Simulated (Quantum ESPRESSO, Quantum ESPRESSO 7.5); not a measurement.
# Cu(111): a series in the number of layers

Aim: how the results for Cu(111) change with the number of layers.

Method: plane-wave DFT, PBE, GBRV ultrasoft pseudopotentials, in Quantum ESPRESSO 7.5.

**What experiment says.**

“Anisotropic work function of elemental crystals” (2019, arxiv:1902.07811) quotes from earlier work for Cu (clean (111) face): work function (clean (111) face) 4.9 eV.

**1. The starting structure**

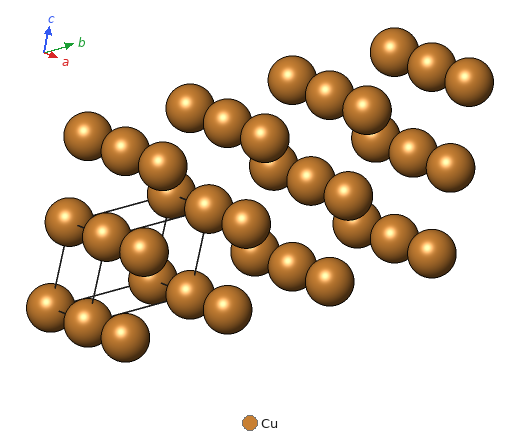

Start, viewed from the side, with the c axis up; copper orange. 2×3×2 cells are drawn. Some periodic images of atoms are drawn too.

Coordinates:

```cif
data_structure
_symmetry_space_group_name_H-M 'P 1'
_symmetry_Int_Tables_number 1
_cell_length_a 2.5527
_cell_length_b 2.5527
_cell_length_c 2.5527
_cell_angle_alpha 60.000
_cell_angle_beta 60.000
_cell_angle_gamma 60.000
_cell_volume 11.76
loop_
_atom_site_label
_atom_site_type_symbol
_atom_site_fract_x
_atom_site_fract_y
_atom_site_fract_z
_atom_site_occupancy
Cu1 Cu 0.00000 0.00000 0.00000 1
```

Set-up: Symmetric 1×1 slabs with 16 Å of vacuum in the starting cell; the two outer layers of each face relax in a periodic cell and the inner ones are held; a run under open boundaries (ESM, bc1) then gives the work function. Cold smearing of 0.02 Ry, one mesh for all thicknesses. The slabs take the lattice constants of the bulk relaxed by the same program.

Members 6, 7, 8 and 10 took the same steps and show in the table alone.

**2. Variable-cell relaxation of the reference**

The bulk crystal is relaxed in cell and atoms; the members are built on its lattice constants.

ref.vc.in reads:

```
&control
  prefix = 'ref.vc'
  outdir = './out'
  pseudo_dir = './pseudo'
  nstep = 40
  forc_conv_thr = 0.0003
  calculation = 'vc-relax'
/
&system
  ibrav = 0
  nat = 1
  ntyp = 1
  ecutwfc = 50
  ecutrho = 250
  occupations = 'smearing'
  smearing = 'mv'
  degauss = 0.02
/
&electrons
  conv_thr = 1e-09
  mixing_beta = 0.4
  electron_maxstep = 120
/
&ions
/
&cell
  press_conv_thr = 0.3
/
ATOMIC_SPECIES
  Cu  63.5460  cu_pbe_v1.2.uspp.F.UPF
CELL_PARAMETERS angstrom
  0.00000000000000 1.80500000000000 1.80500000000000
  1.80500000000000 0.00000000000000 1.80500000000000
  1.80500000000000 1.80500000000000 0.00000000000000
ATOMIC_POSITIONS crystal
  Cu  0.000000000000 0.000000000000 0.000000000000
K_POINTS automatic
  19 19 19 0 0 0
```

Started as:

```bash
$ OMP_NUM_THREADS=1 mpirun -n 4 pw.x -nk 4 -in ref.vc.in > ref.vc.out
```

Log:

```text
Program PWSCF v.7.5 starts
[citation notice left out]

     Parallel version (MPI & OpenMP), running on       4 processor cores
     Number of MPI processes:                 4
     Threads/MPI process:                     1

     MPI processes distributed on     1 nodes
[...]
Current dimensions of program PWSCF are:
     Max number of different atomic species (ntypx) = 10
     Max number of k-points (npk) =  40000
     Max angular momentum in pseudopotentials (lmaxx) =  4
     Message from routine setup:
     using ibrav=0 with symmetry is DISCOURAGED, use correct ibrav instead

     K-points division:     npool     =       4
     Subspace diagonalization in iterative solution of the eigenvalue problem:
     a serial algorithm will be used

     G-vector sticks info
     --------------------
     sticks:   dense  smooth     PW     G-vecs:    dense   smooth      PW
     Sum         397     313    109                 5209     3767     749

     Using Slab Decomposition

     bravais-lattice index     =            0
     lattice parameter (alat)  =       4.8238  a.u.
     unit-cell volume          =      79.3703 (a.u.)^3
     number of atoms/cell      =            1
     number of atomic types    =            1
     number of electrons       =        19.00
     number of Kohn-Sham states=           14
     kinetic-energy cutoff     =      50.0000  Ry
     charge density cutoff     =     250.0000  Ry
     scf convergence threshold =      1.0E-09
     mixing beta               =       0.4000
     number of iterations used =            8  plain     mixing
     energy convergence thresh.=      1.0E-04
     force convergence thresh. =      3.0E-04
     press convergence thresh. =      3.0E-01
     Exchange-correlation= SLA  PW   PBE  PBE
                           (   1   4   3   4   0   0   0)
     nstep                     =           40

     celldm(1)=   4.823820  celldm(2)=   0.000000  celldm(3)=   0.000000
     celldm(4)=   0.000000  celldm(5)=   0.000000  celldm(6)=   0.000000

     crystal axes: (cart. coord. in units of alat)
               a(1) = (   0.000000   0.707107   0.707107 )
               a(2) = (   0.707107   0.000000   0.707107 )
               a(3) = (   0.707107   0.707107   0.000000 )

     reciprocal axes: (cart. coord. in units 2 pi/alat)
               b(1) = ( -0.707107  0.707107  0.707107 )
               b(2) = (  0.707107 -0.707107  0.707107 )
               b(3) = (  0.707107  0.707107 -0.707107 )

     PseudoPot. # 1 for Cu read from file:
     ./pseudo/cu_pbe_v1.2.uspp.F.UPF
     Pseudo is Ultrasoft + core correction, Zval = 19.0
     Generated by new atomic code, or converted to UPF format
     Using radial grid of  867 points,  6 beta functions with:
                l(1) =   0
                l(2) =   0
                l(3) =   1
                l(4) =   1
                l(5) =   2
                l(6) =   2
     Q(r) pseudized with  8 coefficients,  rinner =    1.150   1.150   1.150
                                                       1.150   1.150

     atomic species   valence    mass     pseudopotential
     Cu               19.00    63.54600     Cu( 1.00)

     48 Sym. Ops., with inversion, found

   Cartesian axes

     site n.     atom                  positions (alat units)
         1        Cu     tau(   1) = (   0.0000000   0.0000000   0.0000000  )

     number of k points=   220  Marzari-Vanderbilt smearing, width (Ry)=  0.0200

     Number of k-points >= 100: set verbosity='high' to print them.

     Dense  grid:     5209 G-vectors     FFT dimensions: (  25,  25,  25)

     Smooth grid:     3767 G-vectors     FFT dimensions: (  24,  24,  24)

     Estimated max dynamical RAM per process >      15.59 MB

     Estimated total dynamical RAM >      58.55 MB

     Check: negative core charge=   -0.000002

     Initial potential from superposition of free atoms

     starting charge      18.0000, renormalised to      19.0000
     Starting wfcs are   13 randomized atomic wfcs +    1 random wfcs

     total cpu time spent up to now is        1.0 secs

     per-process dynamical memory:    16.6 Mb

     Self-consistent Calculation

     iteration #  1     ecut=    50.00 Ry     beta= 0.40
     Davidson diagonalization with overlap
     ethr =  1.00E-02,  avg # of iterations =  5.2

     total cpu time spent up to now is        2.5 secs

     total energy              =    -401.74177825 Ry
     estimated scf accuracy    <       5.15881734 Ry

     iteration #  2     ecut=    50.00 Ry     beta= 0.40
[...]
total energy              =    -403.48712217 Ry
     estimated scf accuracy    <       2.87936924 Ry

     iteration #  3     ecut=    50.00 Ry     beta= 0.40
[...]
total energy              =    -403.79595593 Ry
     estimated scf accuracy    <       0.11631678 Ry

     iteration #  4     ecut=    50.00 Ry     beta= 0.40
[...]
total energy              =    -403.81800151 Ry
     estimated scf accuracy    <       0.08966849 Ry

     iteration #  5     ecut=    50.00 Ry     beta= 0.40
[...]
total energy              =    -403.80946088 Ry
     estimated scf accuracy    <       0.18564559 Ry

     iteration #  6     ecut=    50.00 Ry     beta= 0.40
[...]
total energy              =    -403.81667927 Ry
     estimated scf accuracy    <       0.19553890 Ry

     iteration #  7     ecut=    50.00 Ry     beta= 0.40
[...]
total energy              =    -403.81418477 Ry
     estimated scf accuracy    <       0.20705957 Ry

     iteration #  8     ecut=    50.00 Ry     beta= 0.40
[...]
total energy              =    -403.81364108 Ry
     estimated scf accuracy    <       0.19134016 Ry

     iteration #  9     ecut=    50.00 Ry     beta= 0.40
[...]
total energy              =    -403.79892688 Ry
     estimated scf accuracy    <       0.18711375 Ry

     iteration # 10     ecut=    50.00 Ry     beta= 0.40
[...]
total energy              =    -403.79862490 Ry
     estimated scf accuracy    <       0.10981473 Ry

     iteration # 11     ecut=    50.00 Ry     beta= 0.40
[...]
total energy              =    -403.79739121 Ry
[...]
!    total energy              =    -403.78377238 Ry
     estimated scf accuracy    <          1.3E-10 Ry
     smearing contrib. (-TS)   =      -0.00009718 Ry
     internal energy E=F+TS    =    -403.78367520 Ry

     The total energy is F=E-TS. E is the sum of the following terms:
     one-electron contribution =    -268.67042009 Ry
     hartree contribution      =     145.78592764 Ry
     xc contribution           =     -38.81375868 Ry
     ewald contribution        =    -242.08542407 Ry

     convergence has been achieved in   7 iterations

     Forces acting on atoms (cartesian axes, Ry/au):

     atom    1 type  1   force =     0.00000000    0.00000000    0.00000000

     Total force =     0.000000     Total SCF correction =     0.000000

     Computing stress (Cartesian axis) and pressure

          total   stress  (Ry/bohr**3)                   (kbar)     P=        1.99
   0.00001353   0.00000000   0.00000000            1.99        0.00        0.00
   0.00000000   0.00001353  -0.00000000            0.00        1.99       -0.00
   0.00000000  -0.00000000   0.00001353            0.00       -0.00        1.99

     Energy error            =      2.9E-05 Ry
     Gradient error          =      0.0E+00 Ry/Bohr
     Cell gradient error     =      2.0E+00 kbar

     number of scf cycles    =   2
     number of bfgs steps    =   1

     enthalpy           old  =    -403.7837438705 Ry
     enthalpy           new  =    -403.7837723808 Ry

     CASE: enthalpy          _new < enthalpy          _old

     new trust radius        =       0.0007162826 bohr
     new conv_thr            =            1.0E-11 Ry

     new unit-cell volume =     79.99382 a.u.^3 (    11.85386 Ang^3 )
     density =      8.90179 g/cm^3

CELL_PARAMETERS (angstrom)
   0.000000000   1.809714005   1.809714005
   1.809714005   0.000000000   1.809714005
   1.809714005   1.809714005   0.000000000

ATOMIC_POSITIONS (crystal)
Cu               0.0000000000        0.0000000000        0.0000000000

[...]
NEW-OLD atomic charge density approx. for the potential
     New effective cutoffs (rho, wfc):  246.41   49.73

     Check: negative core charge=   -0.000002

     total cpu time spent up to now is       32.4 secs

     per-process dynamical memory:    22.2 Mb

     Self-consistent Calculation

     iteration #  1     ecut=    50.00 Ry     beta= 0.40
     Davidson diagonalization with overlap
     ethr =  1.00E-06,  avg # of iterations =  2.0

     Threshold (ethr) on eigenvalues was too large:
     Diagonalizing with lowered threshold

     Davidson diagonalization with overlap
     ethr =  1.02E-08,  avg # of iterations =  1.0

     total cpu time spent up to now is       34.3 secs

     total energy              =    -403.78377282 Ry
     estimated scf accuracy    <       0.00000213 Ry

[...]
iteration #  7     ecut=    50.00 Ry     beta= 0.40
[...]
End of self-consistent calculation

     Number of k-points >= 100: set verbosity='high' to print the bands.

     the Fermi energy is    16.0523 ev

!    total energy              =    -403.78377367 Ry
     estimated scf accuracy    <          6.3E-12 Ry
     smearing contrib. (-TS)   =      -0.00009784 Ry
     internal energy E=F+TS    =    -403.78367582 Ry

     The total energy is F=E-TS. E is the sum of the following terms:
     one-electron contribution =    -268.83458553 Ry
     hartree contribution      =     145.85258769 Ry
     xc contribution           =     -38.81321151 Ry
     ewald contribution        =    -241.98846648 Ry

     convergence has been achieved in   7 iterations

     Forces acting on atoms (cartesian axes, Ry/au):

     atom    1 type  1   force =     0.00000000    0.00000000    0.00000000

     Total force =     0.000000     Total SCF correction =     0.000000

     Computing stress (Cartesian axis) and pressure

          total   stress  (Ry/bohr**3)                   (kbar)     P=        0.88
   0.00000601   0.00000000   0.00000000            0.88        0.00        0.00
   0.00000000   0.00000601   0.00000000            0.00        0.88        0.00
   0.00000000   0.00000000   0.00000601            0.00        0.00        0.88

     Energy error            =      1.3E-06 Ry
     Gradient error          =      0.0E+00 Ry/Bohr
     Cell gradient error     =      8.8E-01 kbar

     number of scf cycles    =   3
     number of bfgs steps    =   2

     enthalpy           old  =    -403.7837723808 Ry
     enthalpy           new  =    -403.7837736671 Ry

     CASE: enthalpy          _new < enthalpy          _old

     new trust radius        =       0.0005730189 bohr
     new conv_thr            =            1.0E-11 Ry

     new unit-cell volume =     80.07072 a.u.^3 (    11.86526 Ang^3 )
     density =      8.89324 g/cm^3

CELL_PARAMETERS (angstrom)
   0.000000000   1.810293728   1.810293728
   1.810293728   0.000000000   1.810293728
   1.810293728   1.810293728   0.000000000

ATOMIC_POSITIONS (crystal)
Cu               0.0000000000        0.0000000000        0.0000000000

[...]
NEW-OLD atomic charge density approx. for the potential
     New effective cutoffs (rho, wfc):  246.26   49.70

     Check: negative core charge=   -0.000002

     total cpu time spent up to now is       40.4 secs

     per-process dynamical memory:    22.2 Mb

[...]
!    total energy              =    -403.78377385 Ry
[...]
Total force =     0.000000     Total SCF correction =     0.000000
[...]
number of bfgs steps    =   3
[...]
new trust radius        =       0.0002118626 bohr
[...]
!    total energy              =    -403.78377387 Ry
[...]
Total force =     0.000000     Total SCF correction =     0.000000
[...]
Self-consistent Calculation

     iteration #  1     ecut=    50.00 Ry     beta= 0.40
     Davidson diagonalization with overlap
     ethr =  1.00E-06,  avg # of iterations = 13.0

     total cpu time spent up to now is       60.3 secs

     total energy              =    -401.62138839 Ry
     estimated scf accuracy    <       5.37608590 Ry

[...]
iteration # 19     ecut=    50.00 Ry     beta= 0.40
[...]
End of self-consistent calculation

     Number of k-points >= 100: set verbosity='high' to print the bands.

     the Fermi energy is    16.0396 ev

!    total energy              =    -403.78384066 Ry
     estimated scf accuracy    <          8.9E-13 Ry
     smearing contrib. (-TS)   =      -0.00009824 Ry
     internal energy E=F+TS    =    -403.78374242 Ry

     The total energy is F=E-TS. E is the sum of the following terms:
     one-electron contribution =    -268.91738135 Ry
     hartree contribution      =     145.88618920 Ry
     xc contribution           =     -38.81293607 Ry
     ewald contribution        =    -241.93961421 Ry

     convergence has been achieved in  19 iterations

     Forces acting on atoms (cartesian axes, Ry/au):

     atom    1 type  1   force =     0.00000000    0.00000000    0.00000000

     Total force =     0.000000     Total SCF correction =     0.000000

     Computing stress (Cartesian axis) and pressure

          total   stress  (Ry/bohr**3)                   (kbar)     P=        0.40
   0.00000271  -0.00000000  -0.00000000            0.40       -0.00       -0.00
  -0.00000000   0.00000271  -0.00000000           -0.00        0.40       -0.00
  -0.00000000  -0.00000000   0.00000271           -0.00       -0.00        0.40

[...]
=------------------------------------------------------------------------------=
   JOB DONE.
=------------------------------------------------------------------------------=
```

Wall time 78 s (4 MPI ranks of Arm Neoverse N1, shared host); peak memory 0.22 GiB; 5.2 min of CPU time.

Relaxation path:

| step | energy less that of the first step (eV) | largest force (eV/Å) | volume (Å³) |
| --- | --- | --- | --- |
| 1 | 0.0000 | 0.0000 | 11.76 |
| 2 | -0.0004 | 0.0000 | 11.84 |
| 3 | -0.0004 | 0.0000 | 11.85 |
| 4 | -0.0004 | 0.0000 | 11.87 |
| 5 | -0.0004 | 0.0000 | 11.86 |
| 6 | -0.0013 | 0.0000 | 11.86 |

| conventional cell, symmetrised | before | after | change |
| --- | --- | --- | --- |
| a (Å) | 3.610 | 3.620 | +0.3 % |
| b (Å) | 3.610 | 3.620 | +0.3 % |
| c (Å) | 3.610 | 3.620 | +0.3 % |
| volume (Å³/atom) | 11.76 | 11.86 | +0.8 % |

Final coordinates:

```
CELL_PARAMETERS angstrom
0.00000 1.81008 1.81008
1.81008 0.00000 1.81008
1.81008 1.81008 0.00000
ATOMIC_POSITIONS crystal
Cu 0.00000 0.00000 0.00000
```

 The last row is no step: it is a fresh SCF in the final cell with a new plane-wave basis, -1 meV from the row before.

Read from the output:

```
free energy  : -5493.7590 eV
Fermi energy : 16.04 eV
```

(Part 1 of 5 ends here.)

[Logs are printed without paths, hosts, clocks, repeated set-up lines and the standing remarks that a program may print on its own settings, such as how far it seeks lower states.]

[Hosts, paths, dates, database ids (printed as entryN), source tags and the programs' standing remarks are cut or masked in the printed files.]

[Maps of the electrostatic potential energy from the unnamed code leave out the sawtooth potential of an applied field or a dipole correction, so their vacuum need not be flat; planar profiles and work functions include it.]
